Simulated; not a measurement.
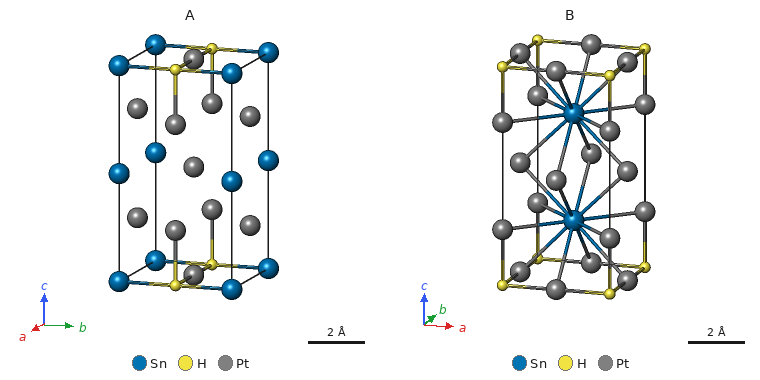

Two structures of Sn₂HPt₆, each relaxed to rest (conventional cells in solid outline, small ones repeated, not to one scale). Method: DFT PBE, scalar-relativistic, plane waves, PAW, without spin polarisation.

**Identify the two structures.**

A: 9 atoms a cell on a primitive orthorhombic lattice, Pmmm. B: 9 atoms a cell on a primitive tetragonal lattice, P4/mmm.

**Compare their energies: which is lower?**

B is lower, by 89 meV/atom at this level of theory (energies at zero smearing). Volumes: A 15.3, B 15.3 Å³/atom.

Cost: of two timed runs behind this (PBE cell relaxation), the shorter took 58 s of wall time and the longer 96 s, on 2 threads of Arm Neoverse V1. Shared hosts; development build.
